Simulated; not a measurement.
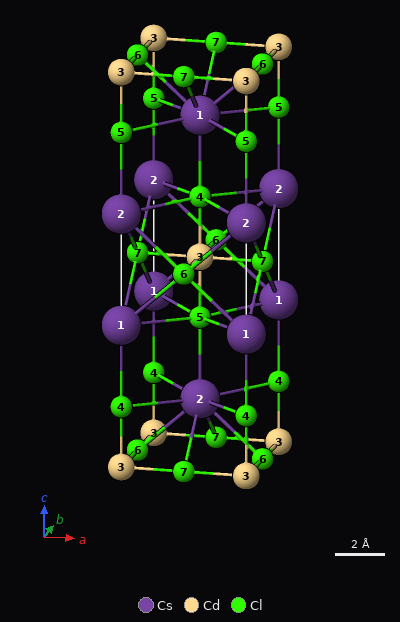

**Figure 1.** The structure as given in the input (ball-and-stick view of the cell 2 times as large as that of the calculation, set on its symmetry axes, seen slightly off an axis; atoms are numbered from 1 in the order of the input).

Cs$_{2}$CdCl$_{4}$: single-point calculation

- system: Cs$_{2}$CdCl$_{4}$ (7 atoms in the cell)
- method: DFT, PBE, plane waves, PAW, no spin polarisation

The structure derives from an entry of the Crystallography Open Database. Figures and captions count atoms from 1; the log counts them from 0 in places.

The program's output
```
basis.fft_grid_basis auto: the FFT boxes are laid along the combinations [[1, -1, 0], [0, 1, 0], [1, 0, 1]] of the cell's own vectors, 7.609, 9.361 and 5.380 Å long. The dense box has 54×64×36 points. Along the cell's own vectors, as sized, it would have 64×64×64, 2.11 times as many. Of the 16 symmetry operations that the crystal satisfies within crystal.symmetry.tolerance (time reversal apart; of a slab, those that keep its plane) the dense box along the cell's own vectors carries 16, and the one as laid loses 14 of those. basis.fft_grid_basis: typed keeps the cell's own vectors: state it where this run's energies or levels are differenced outside the engine with another run's, or held beside a run that keeps those vectors. Those combinations have planes normal to reciprocal vector 3, as the cell's own vectors have. Each planar average written beside output.write_density, output.write_potential has a row for each plane of the box: 36. The volumetric files lie along those combinations, not along the cell's own vectors: a cube or XSF file states them, and fields.json those of NumPy files.
scf.n_extra_bands = 17 over 33 filled bands (N_el = 66.0): the run solves 50 bands
Engine: dft, x86_64-unknown-linux-gnu
Pseudopotentials: kind: paw
Pseudopotential: Cs, paw, valence charge 9, recommended cutoff 420 eV (normal), Cs.paw
Pseudopotential: Cd, paw, valence charge 20, recommended cutoff 420 eV (normal), Cd.paw
Pseudopotential: Cl, paw, valence charge 7, recommended cutoff 420 eV (normal), Cl.paw
Functional definition: PBE
  parameter kappa = 0.804
  parameter beta = 0.06672455060314922
  exchange = pbe_x(kappa = kappa, mu = beta*pi^2/3)
  correlation = pbe_c(beta = beta)
Crystal: 7 atoms, lattice volume = 247.568 Å³
Basis set: ecut = 420 eV, 4789 PW (Γ), FFT grids on a1−a2, a2, a1+a3, exchange–correlation on 108×128×72 points (8 copies of the dense FFT grid, shifted against one another)
Bands: 50, of which v1, the nominal top of the filled ones, is band 33 counted from 1 (32 counted from 0)
Symmetry: 16 space group operations
Space group: I4/mmm (ITA 139), of the structure as read, at distance tolerance 6.3e-5 Å
k-points: 13 of 64
Non-local potential: Cs, projectors of the file, l = 0: 3, l = 1: 2, l = 2: 2, l = 3: 2
Non-local potential: Cd, projectors of the file, l = 0: 3, l = 1: 2, l = 2: 2, l = 3: 1
Non-local potential: Cl, projectors of the file, l = 0: 2, l = 1: 2, l = 2: 2
PAW form: soft (Blöchl's): semilocal exchange-correlation on the pseudo side does not see the compensation charge
PAW one-centre angular grid: Cs, 194 points (default); XC on 64 Gauss nodes
PAW one-centre angular grid: Cd, 590 points (default); XC on 64 Gauss nodes
PAW one-centre angular grid: Cl, 110 points (default); XC on 64 Gauss nodes
Initial density: superposition of atomic densities (neutral atoms: chi_scale 0, normalization atom), corrected by the library's trained network
Initial wavefunctions: pseudopotential atomic-orbital guess
Functional: x = pbe(κ = 0.804, μ = 0.2195149727645171), c = pbe(β = 0.06672455060314922)
SCF iter   1: F=—  HF=-23925.556413 eV  |F-HF|=—  |Δ(HF+E_count)|=         —  Δρ=3.51e-4  dr2=3.42e-4  ethr=1.77e-3  ⟨swp⟩=5.2  Hψ=2187  notcnv=0  defer=186
preconditioner: auto → Resta (q_TF=auto, 2.189 Å⁻¹)  ε∞=2.6  [insulator: Δε(μ)=3.145 eV  Ē_g=13.995 eV  n_scr=40 (ndim 8)  ℏωp=18.0 eV  f_vac=0.132  ε∞_Penn≈2.6]
SCF iter   2: F=—  HF=-23925.557640 eV  |F-HF|=—  |Δ(HF+E_count)|=   1.23e-3  Δρ=2.33e-4  dr2=1.88e-4  ethr=5.19e-7  ⟨swp⟩=3.2  Hψ=1531  notcnv=0  defer=195
SCF iter   3: F=—  HF=-23925.557694 eV  |F-HF|=—  |Δ(HF+E_count)|=   5.35e-5  Δρ=7.68e-5  dr2=1.28e-5  ethr=2.86e-7  ⟨swp⟩=2.2  Hψ=880  notcnv=0  defer=195
SCF iter   4: F=—  HF=-23925.557728 eV  |F-HF|=—  |Δ(HF+E_count)|=   3.40e-5  Δρ=1.71e-5  dr2=7.49e-7  ethr=1.94e-8  ⟨swp⟩=2.0  Hψ=860  notcnv=0  defer=185
SCF iter   5: F=—  HF=-23925.557729 eV  |F-HF|=—  |Δ(HF+E_count)|=   1.25e-6  Δρ=7.54e-6  dr2=2.00e-7  ethr=1.14e-9  ⟨swp⟩=2.1  Hψ=896  notcnv=0  defer=189
SCF iter   6: F=-23925.557729 eV  HF=-23925.557729 eV  |F-HF|=2.17e-9  |Δ(HF+E_count)|=   3.56e-8  Δρ=3.51e-6  dr2=2.47e-8  ethr=1.52e-10  ⟨swp⟩=19.8  Hψ=6003  notcnv=0
SCF 1 converged in 6 iterations: F = -23925.557729 eV  dr2 = 2.47e-8
  greatest PAW one-centre occupation: 1.000 electrons in one spin orbital (limit 2), on the Cd atom at site 2 (counted from 0), in its partial waves of l = 0
```

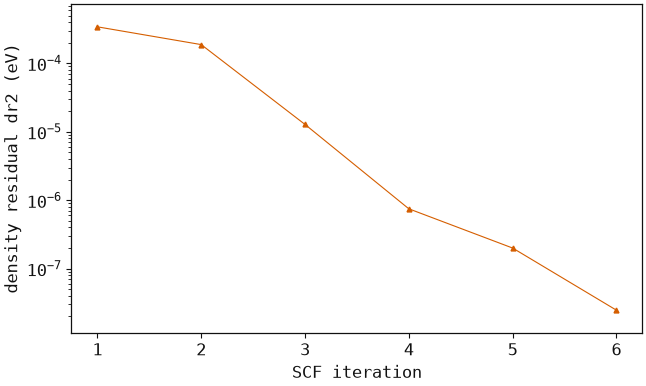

**Figure 2.** Convergence of the self-consistent field: density residual dr2 against the SCF iteration. The residual falls at every step.

```
NSCF: frozen V_eff on 130 k-points
NSCF: frozen V_eff on 30 k-points
SCF converged after 6 iterations
Free energy (F): -23925.557729 eV
Harris-Foulkes:  -23925.557729 eV  (|F-HF|=2.17e-9)
Internal energy: -23925.557729 eV  (E = F + TS)
E sigma→0 (E₀):  -23925.557729 eV
Fermi energy:    2.090731 eV
--- Per-component energies (eV) ---
  E_band       = -764.280793
  E_kinetic    = 1433.840719
  E_local      = -7481.460975  (includes V_loc(G=0)·N_el)
  E_nonlocal   = 209.435753
  E_hartree    = 3304.603922
  E_xc         = -954.478245
  E_vxc        = -963.271261  (∫ρ·V_xc dr)
  E_paw        = -16855.712308  (= ΣΔE_a)
  E_vpaw       = -572.027259  (= ΣTr[D̂ρ^β])
  E_aug_tail   = 0.000370  (compensation charges beyond the density's cutoff)
  E_ewald      = -3581.786965
  E_smearing   = -0.000000  (= −TS)
  E_closure    = -0.000000  (closes the sum)
  Σ components = -23925.557729   (vs F -23925.557729, Δ=0.00e0)
--- Forces (eV/Å), atoms counted from 1 ---
  atom   1  Cs     0.00000000     0.00000000    -0.00008509
  atom   2  Cs     0.00000000     0.00000000     0.00008509
  atom   3  Cd    -0.00000000     0.00000000    -0.00000000
  atom   4  Cl    -0.00000000    -0.00000000    -0.00036166
  atom   5  Cl     0.00000000     0.00000000     0.00036166
  atom   6  Cl     0.00000000     0.00000000    -0.00000000
  atom   7  Cl     0.00000000    -0.00000000    -0.00000000
  max |Σ_I F_I| component: 1.90e-19 eV/Å
--- Stress (GPa, compression-positive) ---
        0.000780       0.000000       0.000000
        0.000000       0.000780       0.000000
        0.000000       0.000000      -0.002130
  P = ⅓ Tr σ = -0.0002 GPa (-0.002 kbar)
--- Band table (eV; the first three rows and the last of 13) ---
  k-point 0: bands = ["-98.0999", "-59.1990", "-59.1990", "-59.1516", "-17.0235", "-17.0068", "-11.0044", "-10.6665", "-10.3679", "-10.3320", "-4.1891", "-4.0802", "-4.0802", "-4.0621", "-3.8681", "-3.8497", "-3.8497", "-3.8099", "-3.8099", "-3.8046", "-3.8041", "-0.1920", "-0.1920", "0.2989", "0.6294", "1.2924", "1.4199", "1.4199", "1.6439", "1.6439", "1.6782", "1.7864", "1.7864", "5.2472", "7.5382", "8.6245", "8.8617", "8.9695", "9.3013", "9.3617", "9.3617", "9.4876", "10.3400", "11.3404", "11.4642", "11.4642", "11.5406", "12.3080", "12.8029", "12.8029"]
  k-point 1: bands = ["-98.0999", "-59.1990", "-59.1990", "-59.1516", "-17.0167", "-17.0053", "-10.8824", "-10.7004", "-10.3819", "-10.3359", "-4.2540", "-4.2396", "-4.1279", "-4.1210", "-4.0788", "-3.8772", "-3.8444", "-3.8357", "-3.8311", "-3.8048", "-3.7900", "-1.2082", "0.4612", "0.7682", "0.9539", "1.1956", "1.2749", "1.3787", "1.5781", "1.7684", "1.7785", "1.8248", "1.8711", "6.4409", "8.3571", "8.6612", "9.5046", "9.5157", "9.7412", "9.7540", "10.1525", "10.2648", "10.3150", "10.4454", "10.6189", "11.1882", "11.6620", "11.9746", "12.3571", "12.6429"]
  k-point 2: bands = ["-98.0999", "-59.1990", "-59.1990", "-59.1516", "-17.0104", "-17.0041", "-10.7338", "-10.7337", "-10.4078", "-10.3312", "-4.5027", "-4.3291", "-4.2135", "-4.1843", "-4.1614", "-3.9111", "-3.8835", "-3.8677", "-3.8439", "-3.8253", "-3.8140", "-1.7424", "0.7914", "0.8047", "1.1344", "1.1601", "1.5170", "1.5754", "1.8402", "1.8438", "1.9568", "2.0616", "2.0907", "7.9650", "8.5257", "8.6756", "8.7055", "8.8165", "9.7203", "9.8136", "10.1199", "10.5104", "10.9646", "10.9744", "11.0623", "11.2276", "11.5519", "11.6102", "11.6869", "11.9217"]
  k-point 12: bands = ["-98.0999", "-59.1990", "-59.1990", "-59.1516", "-17.0154", "-17.0150", "-11.0117", "-10.6665", "-10.3528", "-10.3375", "-4.0816", "-4.0730", "-4.0730", "-4.0621", "-3.9223", "-3.8939", "-3.8939", "-3.8681", "-3.8268", "-3.7722", "-3.7722", "-0.1835", "-0.1835", "0.4621", "0.6602", "1.2945", "1.3827", "1.3827", "1.4509", "1.6744", "1.6744", "1.7751", "1.7751", "5.4793", "7.7741", "8.1059", "8.5977", "8.9436", "9.6711", "9.7763", "9.8676", "9.8676", "9.8680", "10.4193", "10.5022", "10.5022", "12.6193", "12.8014", "12.9757", "12.9757"]
--- Löwdin populations: 7 sites ---
  site symbol       q [e]
     0     Cs      8.2158
     1     Cs      8.2158
     2     Cd     18.6335
     3     Cl      7.6672
     4     Cl      7.6672
     5     Cl      7.6598
     6     Cl      7.6598
  spilling = 0.004256 (of n_electrons = 66.000000)
--- Bader charges: 7 sites ---
  site symbol  charge [e]  shift [e]
     0     Cs      0.8690     0.0000
     1     Cs      0.8690     0.0000
     2     Cd      1.1360     0.0018
     3     Cl     -0.7355     0.0005
     4     Cl     -0.7355     0.0005
     5     Cl     -0.7015     0.0004
     6     Cl     -0.7015     0.0004
  estimated error of the sums over rays = 4.3e-4 e
```

The run was set up as follows.

Input file
```yaml
crystal:
  lattice:
    - [-2.6900961819, 2.6900961819, 8.552616885]
    - [2.6900961819, -2.6900961819, 8.552616885]
    - [2.6900961819, 2.6900961819, -8.552616885]
  atoms:
    - { symbol: Cs, position: [0.3590919175, 0.3590919175, 0.0] }
    - { symbol: Cs, position: [0.6409080825, 0.6409080825, 0.0] }
    - { symbol: Cd, position: [0.0, 0.0, 0.0] }
    - { symbol: Cl, position: [0.1527344424, 0.1527344424, 0.0] }
    - { symbol: Cl, position: [0.8472655576, 0.8472655576, 0.0] }
    - { symbol: Cl, position: [0.5, 0.0, 0.5] }
    - { symbol: Cl, position: [0.0, 0.5, 0.5] }
basis:
  ecutwfc: 420
kpoints:
  mp_grid: { grid: [4, 4, 4] }
  band_path:
    path:
      - [[0.0, 0.0, 0.0], [0.0, 0.0, 0.5], [0.25, 0.25, 0.25], [0.0, 0.5, 0.0], [0.0, 0.0, 0.0], [0.5, 0.5, -0.5], [0.27473305, 0.72526695, -0.27473305]]
      - [[-0.27473305, 0.27473305, 0.27473305], [0.0, 0.0, 0.0]]
      - [[0.0, 0.0, 0.5], [-0.04946609, 0.04946609, 0.5]]
      - [[0.5, 0.5, -0.04946609], [0.5, 0.5, -0.5]]
    npoints: 14
hamiltonian:
  xc: pbe
scf:
  occupations: { method: fixed }
  n_extra_bands: 17
output:
  forces: true
  stress: true
  eigenvalues: true
  populations: true
  dos: { projected: true, de: 0.02, nscf_kmesh: { grid: [6, 6, 6] } }
  bader: true
  write_density: true
  write_potential: true
  elf: true
  volumetric_format: npy
```

Command:
```bash
dft run input.yaml --threads 1 --pin off --max-ram 2560MiB --backend cpu --events-out ev --progress --plain --runs-dir out
```

Results in brief

| quantity | value |
| --- | --- |
| outcome | converged |
| space group (tolerance 0.01 Å) | I4/mmm (139) |
| electrons treated | 66 |
| free energy | −23925.5577 eV |
| Fermi energy | 2.091 eV |
| gap on the k-point mesh | 3.16 eV |
| gap on the band path | 3.16 eV |
| pressure | 0.00 GPa |
| largest force (length of the vector) | under 0.001 eV/Å |
| hardware | 1 thread of Intel Xeon @ 2.70GHz, 189 GiB of memory available, shared host |
| wall time | 2.6 min |
| peak memory | 1 GiB |

Remarks

These settings are looser than, or depart from, a standard set-up, so the numbers are not reference values for this system.
